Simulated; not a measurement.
**NbAgO3 (Pm-3m): a soft mode frozen in**

Aim: this structure of NbAgO3 (Pm-3m) is to be tested for unstable modes, and one is followed downhill.

Calculated with an electronic-structure code; DFT PBEsol, scalar-relativistic, plane waves, PAW; PAW set soft_1.

## (1) Starting point

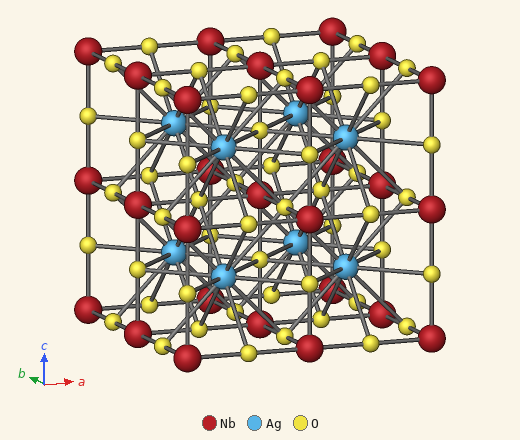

Start, viewed slightly off an axis; niobium red, silver blue, oxygen yellow. 2×2×2 cells are drawn. Some periodic images of atoms are drawn too.

## (2) Response at finite wavevector

The cell comes from relaxations at this level that are not shown. Stability and thermal properties need the whole zone. Linear response on a 4×4×4 q mesh gives force constants as far as a supercell of that size would, and the tensors from the zone-centre run are typed in so that the long-range dipole term is interpolated apart.

The input, input.yaml:

```yaml
crystal:
  lattice:
    - [3.9502618676, 0.0, 0.0]
    - [0.0, 3.9502618676, 0.0]
    - [0.0, 0.0, 3.9502618676]
  atoms:
    - { symbol: Nb, position: [0.0, 0.0, 0.0] }
    - { symbol: Ag, position: [0.5, 0.5, 0.5] }
    - { symbol: O, position: [0.5, 0.0, 0.0] }
    - { symbol: O, position: [0.0, 0.5, 0.0] }
    - { symbol: O, position: [0.0, 0.0, 0.5] }
kpoints:
  mp_grid: { grid: [8, 8, 8] }
hamiltonian:
  xc: pbesol
  pseudopotentials: { kind: paw, paw: { folder: soft_1 }, xc_functional: pbe }
scf:
  occupations: { method: fixed }
output:
  eigenvalues: true
phonons:
  method: dfpt
  qmesh: [4, 4, 4]
  temperatures: { t_max: 1000, t_step: 50 }
  qpath:
    path:
      - [[0.0, 0.0, 0.0], [0.0, 0.5, 0.0], [0.5, 0.5, 0.0], [0.0, 0.0, 0.0], [0.5, 0.5, 0.5], [0.0, 0.5, 0.0]]
      - [[0.5, 0.5, 0.5], [0.5, 0.5, 0.0]]
    npoints: 10
  non_analytic_term:
    high_frequency_dielectric_tensor: [[7.9058, 0.0, 0.0], [0.0, 7.9058, 0.0], [0.0, 0.0, 7.9058]]
    born_effective_charges:
      - { species: Nb, tensor: [[9.7984, 0.0, 0.0], [0.0, 9.7984, 0.0], [0.0, 0.0, 9.7984]] }
      - { species: Ag, tensor: [[1.5883, 0.0, 0.0], [0.0, 1.5883, 0.0], [0.0, 0.0, 1.5883]] }
      - { species: O, tensor: [[-7.6545, 0.0, 0.0], [0.0, -1.8661, 0.0], [0.0, 0.0, -1.8661]] }
      - { species: O, tensor: [[-1.8661, 0.0, 0.0], [0.0, -7.6545, 0.0], [0.0, 0.0, -1.8661]] }
      - { species: O, tensor: [[-1.8661, 0.0, 0.0], [0.0, -1.8661, 0.0], [0.0, 0.0, -7.6545]] }
    source: "zone-centre run at this cell"
```

Started as:

```sh
$ dft run input.yaml --threads 4 --pin off --max-ram 10240MiB --backend cpu --events-out ev --progress --plain --runs-dir out
```

Numbers of over 12 decimals in the logs are rounded to 6 here.

Output:

```text
Engine: dft, aarch64-unknown-linux-gnu
Pseudopotentials: kind: paw
Pseudopotential: Nb, paw, valence charge 13, recommended cutoff 420 eV (normal), soft_1/Nb.paw
Pseudopotential: Ag, paw, valence charge 19, recommended cutoff 420 eV (normal), soft_1/Ag.paw
Pseudopotential: O, paw, valence charge 6, recommended cutoff 420 eV (normal), soft_1/O.paw
Functional definition: PBEsol
  exchange = pbesol_x
  correlation = pbesol_c
Crystal: 5 atoms, lattice volume = 61.642 Å³
Basis set: ecut = 420 eV, 1213 PW (Γ), exchange–correlation on 54×54×54 points (8 copies of the dense FFT grid, shifted against one another)
Bands: 30, of which v1, the nominal top of the filled ones, is band 25 counted from 1 (24 counted from 0)
Symmetry: 48 space group operations
k-points: 35 of 512
Non-local potential: Nb, projectors of the file, l = 0: 3, l = 1: 2, l = 2: 2, l = 3: 1
Non-local potential: Ag, projectors of the file, l = 0: 3, l = 1: 2, l = 2: 2, l = 3: 1
Non-local potential: O, projectors of the file, l = 0: 2, l = 1: 2, l = 2: 1
PAW form: soft (Blöchl's): semilocal exchange-correlation on the pseudo side does not see the compensation charge
PAW frozen core: Nb, regenerated for the run's functional, and the local potential with it (the file was generated under x = pbe(κ = 0.804, μ = 0.219515), c = pbe(β = 0.066725))
PAW frozen core: Ag, regenerated for the run's functional, and the local potential with it (the file was generated under x = pbe(κ = 0.804, μ = 0.219515), c = pbe(β = 0.066725))
PAW frozen core: O, regenerated for the run's functional, and the local potential with it (the file was generated under x = pbe(κ = 0.804, μ = 0.219515), c = pbe(β = 0.066725))
PAW one-centre angular grid: Nb, 590 points (default); XC on 64 Gauss nodes
PAW one-centre angular grid: Ag, 590 points (default); XC on 64 Gauss nodes
PAW one-centre angular grid: O, 110 points (default); XC on 64 Gauss nodes
Initial density: superposition of atomic densities (chi_scale 0.1, normalization cell, long waves kept (reshape's long-wave potential 0.01 eV rms))
Initial wavefunctions: pseudopotential atomic-orbital guess
Functional: x = pbesol(κ = 0.804, μ = 0.123457), c = pbesol(β = 0.046)
SCF iter   1: F=—  HF=-13703.012413 eV  |F-HF|=—  |Δ(HF+E_count)|=         —  Δρ=8.30e-2  dr2=4.71e0  ethr=3.10e-3  ⟨swp⟩=4.0  Hψ=3362  notcnv=0  defer=58
preconditioner: auto → Resta (q_TF=auto, 2.635 Å⁻¹)  ε∞=5.4  [insulator: Δε(μ)=1.488 eV  Ē_g=14.276 eV  n_scr=18 (ndim 8)  ℏωp=29.9 eV  f_vac=0.000  ε∞_Penn≈5.4]
SCF iter   2: F=—  HF=-13701.914535 eV  |F-HF|=—  |Δ(HF+E_count)|=    1.10e0  Δρ=3.82e-2  dr2=4.57e-1  ethr=3.10e-3  ⟨swp⟩=2.7  Hψ=2234  notcnv=0  defer=43
SCF iter   3: F=—  HF=-13701.843326 eV  |F-HF|=—  |Δ(HF+E_count)|=   7.12e-2  Δρ=1.53e-2  dr2=8.94e-2  ethr=9.14e-4  ⟨swp⟩=2.1  Hψ=1593  notcnv=0  defer=82
SCF iter   4: F=—  HF=-13701.841611 eV  |F-HF|=—  |Δ(HF+E_count)|=   1.71e-3  Δρ=4.64e-3  dr2=7.64e-3  ethr=1.79e-4  ⟨swp⟩=2.1  Hψ=1673  notcnv=0  defer=92
SCF iter   5: F=—  HF=-13701.841448 eV  |F-HF|=—  |Δ(HF+E_count)|=   1.63e-4  Δρ=1.17e-3  dr2=5.21e-4  ethr=1.53e-5  ⟨swp⟩=2.0  Hψ=1597  notcnv=0  defer=94
SCF iter   6: F=—  HF=-13701.841617 eV  |F-HF|=—  |Δ(HF+E_count)|=   1.69e-4  Δρ=2.61e-4  dr2=2.68e-5  ethr=1.04e-6  ⟨swp⟩=2.0  Hψ=1791  notcnv=0  defer=93
SCF iter   7: F=—  HF=-13701.841627 eV  |F-HF|=—  |Δ(HF+E_count)|=   9.77e-6  Δρ=3.84e-5  dr2=9.87e-7  ethr=5.36e-8  ⟨swp⟩=2.2  Hψ=1479  notcnv=0  defer=35
SCF iter   8: F=—  HF=-13701.841628 eV  |F-HF|=—  |Δ(HF+E_count)|=   6.28e-7  Δρ=8.22e-6  dr2=3.90e-8  ethr=1.97e-9  ⟨swp⟩=2.5  Hψ=1759  notcnv=0  defer=35
SCF iter   9: F=—  HF=-13701.841628 eV  |F-HF|=—  |Δ(HF+E_count)|=   1.92e-8  Δρ=2.24e-6  dr2=4.16e-9  ethr=7.80e-11  ⟨swp⟩=2.0  Hψ=1677  notcnv=0  defer=35
SCF iter  10: F=—  HF=-13701.841628 eV  |F-HF|=—  |Δ(HF+E_count)|=  2.29e-10  Δρ=4.93e-7  dr2=9.57e-11  ethr=8.32e-12  ⟨swp⟩=2.0  Hψ=1475  notcnv=0  defer=35
SCF iter  11: F=-13701.841628 eV  HF=-13701.841628 eV  |F-HF|=0.00e0  |Δ(HF+E_count)|=  3.64e-12  Δρ=1.27e-7  dr2=6.59e-12  ethr=1.00e-12  ⟨swp⟩=11.3  Hψ=5426  notcnv=0
SCF 1 converged in 11 iterations: F = -13701.841628 eV  dr2 = 6.59e-12
  greatest PAW one-centre occupation: 1.000 electrons in one spin orbital (limit 2), on the Ag atom at site 1 (counted from 0), in its partial waves of l = 0
NSCF: frozen V_eff on 35 k-points
NSCF: frozen V_eff on 125 k-points
DFPT response loops at q = (0, 0, 0) (fractional): preconditioner auto → Resta (q_TF=auto, 2.635 Å⁻¹)  ε∞=6.5 (no band partly filled); β = 1.00, the filter's whole step (`scf.mixing.beta` (0.50) is not read by the response loops at its default; to damp them type it under 1.00, their step now; it binds the ground state too); Broyden in place of MSR1
NSCF: frozen V_eff on 400 k-points
DFPT response loops at q = (0, 0, 0.25) (fractional): mixed as the last ones told, above
NSCF: frozen V_eff on 250 k-points
DFPT response loops at q = (0, 0, -0.5) (fractional): mixed as the last ones told, above
NSCF: frozen V_eff on 640 k-points
DFPT response loops at q = (0, 0.25, 0.25) (fractional): mixed as the last ones told, above
NSCF: frozen V_eff on 400 k-points
DFPT response loops at q = (0, 0.25, -0.5) (fractional): mixed as the last ones told, above
NSCF: frozen V_eff on 250 k-points
DFPT response loops at q = (0, -0.5, -0.5) (fractional): mixed as the last ones told, above
NSCF: frozen V_eff on 1024 k-points
DFPT response loops at q = (0.25, 0.25, 0.25) (fractional): mixed as the last ones told, above
NSCF: frozen V_eff on 640 k-points
DFPT response loops at q = (0.25, 0.25, -0.5) (fractional): mixed as the last ones told, above
NSCF: frozen V_eff on 400 k-points
DFPT response loops at q = (0.25, -0.5, -0.5) (fractional): mixed as the last ones told, above
NSCF: frozen V_eff on 250 k-points
DFPT response loops at q = (-0.5, -0.5, -0.5) (fractional): mixed as the last ones told, above
SCF converged after 11 iterations
Free energy (F): -13701.841628 eV
Harris-Foulkes:  -13701.841628 eV  (|F-HF|=0.00e0)
Internal energy: -13701.841628 eV  (E = F + TS)
E sigma→0 (E₀):  -13701.841628 eV
Fermi energy:    10.717965 eV
--- Per-component energies (eV) ---
  E_band       = -422.876056
  E_kinetic    = 1345.166130
  E_local      = -4078.911941  (includes V_loc(G=0)·N_el)
  E_nonlocal   = 285.634573
  E_hartree    = 1722.390813
  E_xc         = -532.263383
  E_vxc        = -669.622443  (∫ρ·V_xc dr)
  E_paw        = -7385.765861  (= ΣΔE_a)
  E_vpaw       = -749.926686  (= ΣTr[D̂ρ^β])
  E_aug_tail   = 0.002596  (compensation charges beyond the density's cutoff)
  E_ewald      = -5058.711867
  E_core_change = 0.617313  (= ΣΔE_core)
  E_smearing   = -0.000000  (= −TS)
  E_closure    = 0.000000  (closes the sum)
  Σ components = -13701.841628   (vs F -13701.841628, Δ=0.00e0)
--- Band table (eV; the first three rows and the last of 35) ---
  k-point 0: bands = [... 21 lower, 9.2286, 9.5980, 9.5980, 9.5980, 12.3014, 12.3014, 12.3014, 12.3728, ... 1 higher]
  k-point 1: bands = [... 21 lower, 9.4784, 9.6498, 9.6705, 9.6705, 12.2760, 12.7232, 12.7232, 12.7756, ... 1 higher]
  k-point 2: bands = [... 21 lower, 9.3595, 10.0838, 10.0998, 10.0998, 12.2134, 13.6170, 13.6170, 13.6968, ... 1 higher]
  k-point 34: bands = [... 21 lower, 9.4164, 10.3595, 10.3595, 10.3595, 14.0650, 15.9615, 15.9615, 15.9615, ... 1 higher]
--- Phonons (Γ-DFPT): 4 representative perturbations + reference (Σ response iterations 12) ---
  ASR residual: 3.397e-4 → 0.000e0 eV/Å²; symmetrization residual: 9.013e-6 eV/Å²
  ASR residual per site (eV/Å²): 2.14e-4 5.03e-5 3.40e-4 3.40e-4 3.40e-4
  Γ frequencies (cm⁻¹): -179.23 -179.23 -179.23 0.00 0.00 0.00 56.28 56.28 56.28 105.96 105.96 105.96 499.00 499.00 499.00
--- Phonons (arbitrary-q DFPT): 10 irreducible q on the 4×4×4 mesh ---
  q = [0.0000, 0.0000, 0.0000] (star 1, of the zone-centre solve; hermiticity 1.79e-6, symmetrization 1.47e-12): -179.23 -179.23 -179.23 -0.00 0.00 0.00 56.28 56.28 56.28 105.96 105.96 105.96 499.00 499.00 499.00
  q = [0.0000, 0.0000, 0.2500] (star 6, 9 solved perturbations in 1560 linear systems a pass and spin channel, the states on 200 of 512 k-point pairs; hermiticity 5.00e-7, symmetrization 1.36e-12): -138.78 -138.78 34.15 34.15 55.82 55.82 59.67 127.94 181.05 189.84 189.84 372.64 492.01 492.01 811.16
  q = [0.0000, 0.0000, -0.5000] (star 3, 9 solved perturbations in 975 linear systems a pass and spin channel, the states on 125 of 512 k-point pairs; hermiticity 4.27e-7, symmetrization 1.42e-12): -122.50 -122.50 41.51 41.51 48.94 48.94 73.27 142.37 228.17 257.79 257.79 410.27 482.22 482.22 825.60
  q = [0.0000, 0.2500, 0.2500] (star 12, 9 solved perturbations in 2460 linear systems a pass and spin channel, the states on 320 of 512 k-point pairs; hermiticity 6.89e-7, symmetrization 9.09e-14): -95.81 -35.48 34.90 43.01 49.21 158.42 164.01 164.87 201.90 232.91 257.08 375.25 483.85 533.85 841.95
  q = [0.0000, 0.2500, -0.5000] (star 12, 15 solved perturbations on 200 of 512 k-point pairs; hermiticity 4.71e-7, symmetrization 9.24e-15): -88.67 -76.76 41.63 42.29 44.14 165.38 179.82 201.61 256.42 256.47 323.61 398.82 472.57 534.51 859.52
  q = [0.0000, -0.5000, -0.5000] (star 3, 9 solved perturbations in 975 linear systems a pass and spin channel, the states on 125 of 512 k-point pairs; hermiticity 4.53e-7, symmetrization 1.68e-13): -162.33 -85.56 40.84 40.84 43.19 201.22 201.22 255.16 255.16 358.20 358.20 383.27 459.32 538.82 884.31
  q = [0.2500, 0.2500, 0.2500] (star 8, 4 solved perturbations in 1376 linear systems a pass and spin channel, the states on 512 of 512 k-point pairs; hermiticity 6.62e-7, symmetrization 7.72e-13): -46.37 33.67 33.67 42.03 42.03 42.24 212.84 212.84 234.91 294.93 294.93 373.42 519.94 519.94 869.18
  q = [0.2500, 0.2500, -0.5000] (star 12, 9 solved perturbations in 2460 linear systems a pass and spin channel, the states on 320 of 512 k-point pairs; hermiticity 3.85e-7, symmetrization 6.92e-13): -92.80 21.27 40.29 41.95 45.18 60.69 207.40 228.81 313.24 314.84 331.37 389.80 506.05 524.01 886.52
  q = [0.2500, -0.5000, -0.5000] (star 6, 9 solved perturbations in 1560 linear systems a pass and spin channel, the states on 200 of 512 k-point pairs; hermiticity 4.27e-7, symmetrization 1.43e-13): -159.11 -35.81 -35.81 44.71 44.71 46.08 214.69 317.54 317.54 360.89 360.89 377.00 497.44 516.67 906.48
  q = [-0.5000, -0.5000, -0.5000] (star 1, 4 solved perturbations in 350 linear systems a pass and spin channel, the states on 125 of 512 k-point pairs; hermiticity 6.18e-8, symmetrization 1.13e-12): -155.93 -155.93 -155.93 48.51 48.51 48.51 334.11 334.11 334.11 370.49 370.49 370.49 492.61 492.61 923.82
  sum rule: each row above includes the acoustic sum rule's correction from the zone centre's row sums; it moved no ω² by more than (2.40 cm⁻¹)²
  mesh force constants: q→R imaginary residual 7.60e-19; ASR residual 3.397e-4 → 0.000e0 eV/Å²; symmetrization residual 1.421e-14 eV/Å²
  interpolated dispersion: 63 rows × 15 modes
  density of states and harmonic sums: on the 16×16×16 q-mesh, interpolated from the force constants of a 4×4×4 supercell (with the dipole–dipole term of supplied tensors)
  largest difference from the sums on the solved wave vectors: F 3.46e-2 eV, S 5.83e-5 and C_V 2.35e-5 eV/K
  zero-point energy: 0.229812 eV/cell   skipped modes (ω ≤ 0): 286, of them read as no rigid motion or as one in doubt: 283 (1.584e0 modes/cell left out, lowest -179.23 cm⁻¹)   left out of the sums: 1.06e-1 of the cell's modes: C_V's classical limit lies that fraction below 3 k_B per atom; for a crystal, a wire or a layer, F and S can be off by more, and a phonons.interpolated_qmesh denser along its periods is the remedy for the sampling
```

Run time: 12 min. Hardware: 4 threads of Arm Neoverse V2, shared host; peak memory 2.3 GiB; 47 min of CPU time.

Reading the cycles: dr2 is the Hartree energy of the density residual (eV), the measure of convergence; HF is the Harris–Foulkes estimate of the energy, which meets the free energy F at convergence.

Numbers from this step:

```
gap on the k-mesh                                       : 1.403 eV
volume per atom                                         : 12.33 Å³
sum-rule residual before enforcement                    : 3.40e-4 eV/Å²
lowest frequency on the path                            : -179.2 cm⁻¹
point group                                             : m-3m
highest frequency on the path or at a solved wavevector : 923.8 cm⁻¹
highest optical mode at the zone centre (no LO-TO term) : 499 cm⁻¹
lowest optical zone-centre mode                         : -179.2 cm⁻¹
lowest mode on the q mesh (acoustic modes at Γ apart)   : -179.2 cm⁻¹
```

Frequencies (cm⁻¹) solved at each irreducible wavevector; negative means imaginary. Frequencies by wavevector, by row:

```tsv
q in reciprocal lattice units	star	mode 1	mode 2	mode 3	mode 4	mode 13	mode 14	mode 15
0 0 0	1	-179.2	-179.2	-179.2	0	499	499	499
0 0 0.25	6	-138.8	-138.8	34.1	34.1	492	492	811.2
0 0 -0.5	3	-122.5	-122.5	41.5	41.5	482.2	482.2	825.6
0 0.25 0.25	12	-95.8	-35.5	34.9	43	483.9	533.9	842
0 0.25 -0.5	12	-88.7	-76.8	41.6	42.3	472.6	534.5	859.5
0 -0.5 -0.5	3	-162.3	-85.6	40.8	40.8	459.3	538.8	884.3
0.25 0.25 0.25	8	-46.4	33.7	33.7	42	519.9	519.9	869.2
0.25 0.25 -0.5	12	-92.8	21.3	40.3	42	506.1	524	886.5
0.25 -0.5 -0.5	6	-159.1	-35.8	-35.8	44.7	497.4	516.7	906.5
-0.5 -0.5 -0.5	1	-155.9	-155.9	-155.9	48.5	492.6	492.6	923.8
```

Interpolated from a 4×4×4 q mesh, with the LO-TO term (at Γ the limit along the path; where Γ stands inside the path, tables give the limit on arrival). The phonon branches at the labelled points (cm⁻¹):

```tsv
point	branch 1	branch 2	branch 3	branch 4	branch 12	branch 13	branch 14	branch 15
Γ	-179	-179	0	0	344	499	499	787
X	-122	-122	42	42	410	482	482	826
M	-162	-86	41	41	383	459	539	884
Γ	-179	-179	0	0	344	499	499	787
R	-156	-156	-156	48	370	493	493	924
X	-122	-122	42	42	410	482	482	826
jump to R	-156	-156	-156	48	370	493	493	924
M	-162	-86	41	41	383	459	539	884
```

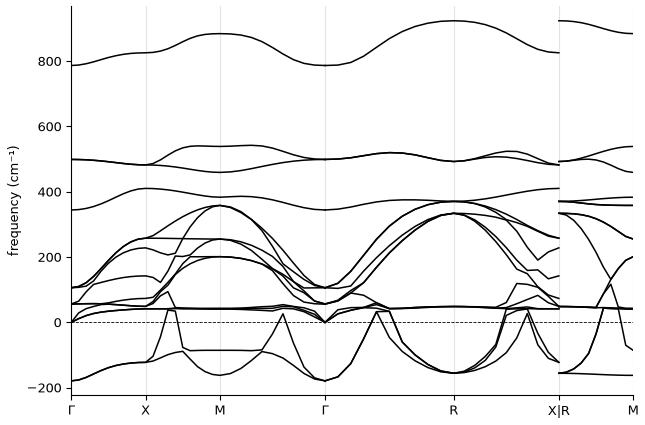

Phonon branches along the path.

Symmetry leaves 10 wavevectors to solve. The lowest mode among them, the acoustic zeros apart, lies at Γ and is imaginary, 179.2i cm⁻¹, so the energy falls along it.

## (3) The mode frozen in, largest atomic shift 0 Å

The mode followed lies at Γ with frequency 179.2i cm⁻¹ and is 3-fold degenerate, the softest among the wavevectors solved. At small amplitude the distorted cell has space group no. 38 by a symmetry search on the positions. The undistorted cell that holds it gives the zero of energy on the same k mesh.

input.yaml, the sections that differ from step 2:

```yaml
scf:
  occupations: { method: gaussian, width: 0.02 }
output:
  forces: true
  stress: true
  eigenvalues: true
# crystal, kpoints, hamiltonian: as in step 2
# phonons: removed
```

Output:

```text
[...]
Crystal: 5 atoms, lattice volume = 61.642 Å³
Basis set: ecut = 420 eV, 1213 PW (Γ), exchange–correlation on 54×54×54 points (8 copies of the dense FFT grid, shifted against one another)
Bands: 30, of which v1, the nominal top of the filled ones, is band 25 counted from 1 (24 counted from 0)
Symmetry: 48 space group operations
[...]
k-points: 35 of 512
[...]
--- Band table (eV; the first three rows and the last of 35) ---
  k-point 0: bands = [... 21 lower, 9.2285, 9.5979, 9.5979, 9.5979, 12.3014, 12.3014, 12.3014, 12.3728]
  k-point 1: bands = [... 21 lower, 9.4783, 9.6498, 9.6705, 9.6705, 12.2760, 12.7233, 12.7233, 12.7755]
  k-point 2: bands = [... 21 lower, 9.3594, 10.0838, 10.0997, 10.0997, 12.2134, 13.6171, 13.6171, 13.6968]
  k-point 34: bands = [... 21 lower, 9.4164, 10.3594, 10.3594, 10.3594, 14.0650, 15.9615, 15.9615, 15.9615]
[key lines of the parts left out:]
SCF converged after 8 iterations
Free energy (F): -13701.841628 eV
Fermi energy:    11.419629 eV
P = ⅓ Tr σ = -0.0093 GPa (-0.093 kbar)
```

Wall time 1.1 s (4 threads); peak memory 0.38 GiB.

Numbers from this step:

```
pressure                         : -0.009276 GPa
energy from the undistorted cell : 0 meV/atom
```

At this level the gap is 1.40 eV on the k-mesh of the self-consistent run, which can miss the band edges.

## (4) The mode frozen in, largest atomic shift 0.08 Å

The atoms are moved along the unstable eigenvector, the largest shift by 0.08 Å, with the cell fixed.

input.yaml, the sections that differ from step 3:

```yaml
crystal:
  lattice:
    - [3.9502618676, 0.0, 0.0]
    - [0.0, 3.9502618676, 0.0]
    - [0.0, 0.0, 3.9502618676]
  atoms:
    - { symbol: Nb, position: [0.0, -0.0062703273, -0.0062703273] }
    - { symbol: Ag, position: [0.5, 0.4993609718, 0.4993609718] }
    - { symbol: O, position: [0.5, 0.0143202006, 0.0143202006] }
    - { symbol: O, position: [0.0, 0.5120799045, 0.0143202006] }
    - { symbol: O, position: [0.0, 0.0143202006, 0.5120799045] }
# kpoints, hamiltonian, scf, output: as in step 3
```

Output:

```text
[...]
Crystal: 5 atoms, lattice volume = 61.642 Å³
Basis set: ecut = 420 eV, 1213 PW (Γ), exchange–correlation on 54×54×54 points (8 copies of the dense FFT grid, shifted against one another)
Bands: 30, of which v1, the nominal top of the filled ones, is band 25 counted from 1 (24 counted from 0)
Symmetry: 4 space group operations
[...]
k-points: 105 of 512 (time reversal used)
[...]
--- Band table (eV; the first three rows and the last of 105) ---
  k-point 0: bands = [... 21 lower, 9.3726, 9.4290, 9.4676, 9.5219, 12.3574, 12.4267, 12.5761, 12.6486]
  k-point 1: bands = [... 21 lower, 9.4155, 9.6233, 9.6422, 9.7180, 12.4707, 12.7438, 12.8989, 12.9739]
  k-point 2: bands = [... 21 lower, 9.3270, 10.0468, 10.0536, 10.1315, 12.4292, 13.6641, 13.7375, 13.7687]
  k-point 104: bands = [... 21 lower, 9.4109, 10.3190, 10.3527, 10.3658, 13.9869, 15.9767, 16.0037, 16.0235]
[key lines of the parts left out:]
SCF converged after 8 iterations
Free energy (F): -13701.857456 eV
Fermi energy:    11.532139 eV
P = ⅓ Tr σ = 0.6469 GPa (6.469 kbar)
```

The job ended after 5.1 s (4 threads; peak memory 0.49 GiB; 19 s of CPU time).

Numbers from this step:

| Quantity | Value |
| --- | --- |
| pressure | 0.6469 GPa |
| gap on the k-mesh | 1.651 eV |
| energy from the undistorted cell | -3.166 meV/atom |

The energy, extrapolated to zero smearing, is -3.17 meV/atom against the undistorted cell.

The run ends at a pressure of 0.65 GPa, with forces up to 0.12 eV/Å.

[end of part 1 of 3]

[Logs are printed without paths, hosts, clocks, repeated set-up lines and the standing remarks that a program may print on its own settings, such as how far it seeks lower states.]

[Hosts, paths, dates, database ids (printed as entryN), source tags and the programs' standing remarks are cut or masked in the printed files.]
